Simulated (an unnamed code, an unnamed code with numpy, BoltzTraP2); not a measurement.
# HfO2: band edges, effective masses and transport, part 4 of 4

Wanted: the gap, valleys, effective masses and constant-relaxation-time transport of HfO2.

unnamed code; DFT PBEsol, scalar-relativistic, plane waves, PAW.

So far, gap on the ground-state mesh (eV): step 2 (a first look on a coarse mesh) 4.05; step 3 (relaxing the atoms, k-mesh 6×6×6, smearing width 0.02 eV) 3.98; step 5 (k-mesh 6×6×6, smearing width 0.01 eV, other band count) 3.98. Also hole density-of-states mass at 300 K (m_e): step 6 (transport from the interpolated bands) 3.71.

## 7. BoltzTraP2

A public code on the same bands checks the own sums.

This step: DFT PBEsol, scalar-relativistic, plane waves, PAW; rigid bands, constant relaxation time (BoltzTraP2 26.3.1).

Command:

```
$ btp2 -vv -n 4 interpolate -m 10 -e -0.14 -E 0.14 boltztrap.boltztrap
$ btp2 -vv -n 4 integrate interpolation.bt2 300:801:250
```

Numbers of over 12 decimals in the logs are rounded to 6 here.

What it wrote:

```text
[... loader messages cut ...]
INFO    │ successfully loaded a VASP calculation
INFO    │ Fermi energy: 0.587678
INFO    │ Number of independent second-order linear response tensors: 4
INFO    │ Nvalence (before BANDANA) = 152.0
INFO    │ BANDANA output
INFO    │ 66 0.429517 0.454416 True
INFO    │ 67 0.429517 0.460481 True
INFO    │ 68 0.446466 0.467397 True
INFO    │ 69 0.447146 0.474458 True
INFO    │ 70 0.46057
```

Elapsed: 4.1 s, on 4 threads of Arm Neoverse V2, shared host; peak memory 1.4 GiB.

Resolved: 1.6 or more steps of the interpolation mesh to the thermal or Fermi wavevector, and some 400 points in the thermal shell; interpolated between the rows of .condtens and .halltens to the stated doping. Transport, by row:

```
T (K)  doping (cm^-3, + holes)  mu - E_VBM (eV)  S x (uV/K)  S y (uV/K)  S z (uV/K)  sigma/tau x (1/(Ω m s))  sigma/tau y (1/(Ω m s))  sigma/tau z (1/(Ω m s))  kappa_e/tau x (W/(m K s))  kappa_e/tau y (W/(m K s))  kappa_e/tau z (W/(m K s))  R_H xyz, B along z (cm³/C)  resolved by the mesh
  300                 -1.00e21            4.157       -72.8       -50.7       -79.3                  2.26e19                  1.58e19                  7.77e18                    1.58e14                    1.08e14                    5.37e13                    -0.00545                   yes
  300                 -3.00e20             4.06        -122       -99.8      -111.6                  6.89e18                  6.20e18                  2.41e18                    4.75e13                    3.76e13                    1.73e13                     -0.0189                   yes
  300                 -1.00e20            4.006      -189.7      -172.5      -173.6                  2.36e18                  2.27e18                  8.95e17                    1.51e13                    1.28e13                    5.54e12                     -0.0588                    no
  300                 -3.00e19            3.965      -281.5      -264.1      -266.3                  7.16e17                  7.06e17                  2.80e17                    4.40e12                    3.90e12                    1.60e12                      -0.198                   yes
  300                 -1.00e19            3.933      -372.4      -354.1      -357.7                  2.39e17                  2.39e17                  9.42e16                    1.45e12                    1.31e12                    5.27e11                      -0.595                   yes
  300                 -1.00e18            3.872      -569.1      -550.2      -554.7                  2.40e16                  2.42e16                  9.47e15                    1.44e11                    1.32e11                    5.23e10                       -5.93                   yes
  300                  1.00e18            0.134       618.7       688.1       670.5                  2.30e15                  1.94e16                  1.31e16                    1.00e10                    1.02e11                    6.86e10                        5.45                   yes
  300                  1.00e19            0.074         421         490       472.6                  2.28e16                  1.94e17                  1.31e17                    1.02e11                    1.03e12                    6.88e11                       0.544                   yes
  300                  3.00e19           0.0448       327.6         396       378.8                  6.73e16                  5.85e17                  3.91e17                    3.05e11                    3.08e12                    2.06e12                       0.181                   yes
  300                  1.00e20           0.0106       228.3       294.5       278.2                  2.12e17                  1.97e18                  1.30e18                    1.01e12                    1.02e13                    6.86e12                      0.0537                   yes
  300                  3.00e20          -0.0256       145.2       204.4       190.7                  5.54e17                  6.00e18                  3.85e18                    3.00e12                    3.07e13                    2.05e13                      0.0174                   yes
  300                  1.00e21          -0.0829        82.8       107.7       103.9                  1.38e18                  2.04e19                  1.24e19                    1.09e13                    1.08e14                    7.27e13                     0.00443                   yes
  550                 -1.00e21            4.143      -122.2       -94.4      -122.6                  2.22e19                  1.49e19                  7.63e18                    2.60e14                    1.79e14                    9.02e13                    -0.00549                   yes
  550                 -3.00e20            4.036      -196.7      -163.5      -191.7                  6.80e18                  5.46e18                  2.37e18                    8.00e13                    5.69e13                    2.91e13                     -0.0187                   yes
  550                 -1.00e20            3.966      -278.5        -246      -269.2                  2.30e18                  1.96e18                  8.22e17                    2.66e13                    1.92e13                    9.82e12                     -0.0569                   yes
  550                 -3.00e19            3.902        -377      -344.8      -366.1                  6.93e17                  6.04e17                  2.51e17                    7.96e12                    5.79e12                    2.94e12                      -0.191                   yes
  550                 -1.00e19            3.848      -470.1        -438      -458.8                  2.31e17                  2.03e17                  8.42e16                    2.65e12                    1.93e12                    9.80e11                      -0.574                   yes
  550                 -1.00e18            3.738      -667.8      -635.7      -656.2                  2.32e16                  2.04e16                  8.44e15                    2.64e11                    1.93e11                    9.75e10                       -5.74                   yes
  550                  1.00e18           0.2921       755.2       743.3       743.3                  1.83e15                  1.97e16                  1.26e16                    3.26e10                    1.49e11                    1.09e11                        4.39                   yes
  550                  1.00e19           0.1826         558         545       545.1                  1.83e16                  1.97e17                  1.26e17                    3.30e11                    1.49e12                    1.10e12                       0.438                   yes
  550                  3.00e19             0.13       464.8       450.3       450.8                  5.46e16                  5.91e17                  3.78e17                    9.93e11                    4.48e12                    3.29e12                       0.145                   yes
  550                  1.00e20           0.0707       366.4       346.6       348.1                  1.80e17                  1.97e18                  1.26e18                    3.33e12                    1.50e13                    1.10e13                      0.0428                   yes
  550                  3.00e20           0.0121       286.9         252       256.3                  5.22e17                  5.92e18                  3.76e18                    1.01e13                    4.58e13                    3.34e13                      0.0135                   yes
  550                  1.00e21          -0.0683       233.2         148       161.3                  1.70e18                  1.95e19                  1.24e19                    3.44e13                    1.62e14                    1.16e14                      0.0033                   yes
  800                 -1.00e21            4.119      -158.8        -134      -163.1                  2.13e19                  1.39e19                  7.39e18                    3.23e14                    2.26e14                    1.25e14                     -0.0056                   yes
  800                 -3.00e20            3.997      -246.4      -213.4      -246.5                  6.60e18                  4.83e18                  2.30e18                    1.01e14                    7.20e13                    3.88e13                     -0.0187                   yes
  800                 -1.00e20            3.909      -334.6      -299.9      -332.3                  2.22e18                  1.70e18                  7.82e17                    3.42e13                    2.44e13                    1.32e13                     -0.0565                   yes
  800                 -3.00e19            3.821      -435.8      -400.6      -432.6                  6.69e17                  5.20e17                  2.37e17                    1.03e13                    7.34e12                    3.97e12                      -0.189                   yes
  800                 -1.00e19            3.744      -529.7      -494.4      -526.2                  2.23e17                  1.74e17                  7.91e16                    3.43e12                    2.45e12                    1.32e12                      -0.567                   yes
  800                 -1.00e18            3.584      -727.8      -692.4      -724.1                  2.23e16                  1.75e16                  7.92e15                    3.43e11                    2.45e11                    1.32e11                       -5.67                   yes
  800                  1.00e18           0.4632       871.1       772.9       784.4                  2.17e15                  1.87e16                  1.22e16                    5.39e10                    1.92e11                    1.36e11                         3.3                   yes
  800                  1.00e19           0.3042       673.3       574.5       586.1                  2.17e16                  1.87e17                  1.22e17                    5.42e11                    1.93e12                    1.36e12                       0.329                   yes
  800                  3.00e19           0.2279       579.4       479.8       491.6                  6.53e16                  5.62e17                  3.66e17                    1.63e12                    5.79e12                    4.09e12                       0.109                   yes
  800                  1.00e20           0.1429       478.3         376       388.2                  2.18e17                  1.87e18                  1.22e18                    5.39e12                    1.94e13                    1.36e13                      0.0323                   yes
  800                  3.00e20           0.0613       390.5       281.1       294.6                  6.64e17                  5.58e18                  3.64e18                    1.59e13                    5.91e13                    4.11e13                      0.0103                   yes
  800                  1.00e21          -0.0427       302.9       177.2       193.4                  2.40e18                  1.81e19                  1.20e19                    5.03e13                    2.06e14                    1.39e14                     0.00276                   yes
```

Where its mesh resolves the carriers it lies within 3 µV/K of the own sums, in the mean over directions.

## 8. Transport again, with the gap or the interpolation changed

A gap that is too small overstates the minority carriers when hot, so the conduction bands are shifted up rigidly.

This step: DFT PBEsol, scalar-relativistic, plane waves, PAW (unnamed code with numpy post-processing).

This step gave:

| Item | Value |
| --- | --- |
| gap used | 5.89 eV |

Mean of the diagonal. The Seebeck coefficient by n-type doping:

```
n-type doping (cm^-3)  300 K (μV/K)  600 K (μV/K)  900 K (μV/K)
               1.0e17          -758          -866          -932
               1.0e18          -559          -668          -734
               3.0e18          -465          -574          -639
               1.0e19          -362          -470          -536
               3.0e19          -271          -377          -442
               1.0e20          -179          -278          -340
               3.0e20          -113          -196          -252
               1.0e21         -65.6          -121          -165
```

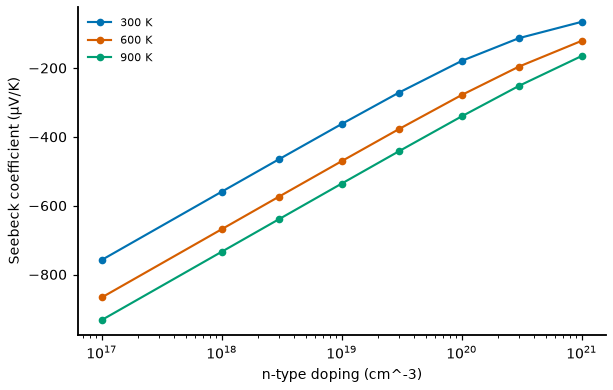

Seebeck coefficient, plotted against n-type doping.

Mean of the diagonal. The Seebeck coefficient by p-type doping:

```
p-type doping (cm^-3)  300 K (μV/K)  600 K (μV/K)  900 K (μV/K)
               1.0e17           859           961          1022
               1.0e18           660           763           824
               3.0e18           566           668           730
               1.0e19           462           565           626
               3.0e19           368           471           531
               1.0e20           268           369           428
               3.0e20           180           280           335
               1.0e21          97.4           192           234
```

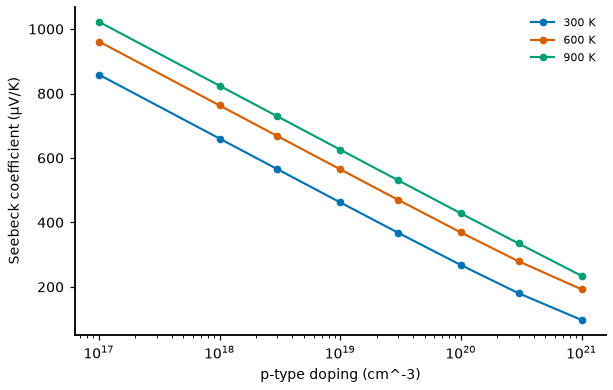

Seebeck coefficient against p-type doping.

Settings: bands on 10×8×8 points, 1204 star functions (5 a point), sums on 48×48×48; conduction bands shifted by 1.91 eV, to a gap of 5.89 eV (a typed value near the measured gaps).

For p-type 1e18 cm⁻³ at 900 K the Seebeck coefficient goes from 824 to 824 µV/K.

## 9. Summary of results

```json
{
  "gap": "3.976 eV, indirect",
  "valence-band maximum": "Γ",
  "conduction-band minimum": "Y",
  "electron masses (mₑ)": "0.974, 1.02, 3.75",
  "hole masses (mₑ)": "1.87, 2.07, 6.93",
  "Seebeck coefficient at 300 K, n-type 1e19 cm⁻³ (x, y, z)": "-372, -358, -358 µV/K",
  "Seebeck coefficient at 300 K, p-type 1e19 cm⁻³ (x, y, z)": "423, 490, 473 µV/K"
}
```

What this shows: HfO2 has an indirect gap of 3.98 eV at this level, from Γ to Y, with conductivity masses of 1.3 mₑ (from the curvature) for electrons and 2.6 mₑ for holes. The conduction valley is strongly anisotropic: its heaviest mass is 3.9 times its lightest. At 1e20 cm⁻³ and 300 K the power factor over τ is larger for holes, by a factor of 1.6; equal relaxation times are assumed, which favours heavy bands. BoltzTraP2 and the finer own interpolation differ by 1 µV/K in the median over 11 shared points, 2 at most. Between 1e17 and 1e18 cm⁻³ the Seebeck coefficient of holes falls by 198 µV/K, the (k/e) ln 10 = 198 µV/K a decade of a non-degenerate gas. Semilocal functionals usually give gaps that are too small, and light masses that are too light along with them. Spin–orbit coupling is left out, which can shift and split bands of the heavier elements. The cell is held at the given size, where this functional leaves a pressure of -1.9 GPa; gaps, masses and elastic constants belong to that cell. Heavy hole masses rest on level differences of a few meV, which the changing plane-wave count disturbs at this cutoff; they can be off by a quarter.

[Launcher and loader lines and one remark on files are left out of these logs.]

[Logs are printed without paths, hosts, clocks, repeated set-up lines and the standing remarks that a program may print on its own settings, such as how far it seeks lower states.]

[Hosts, paths, dates, database ids (printed as entryN), source tags and the programs' standing remarks are cut or masked in the printed files.]
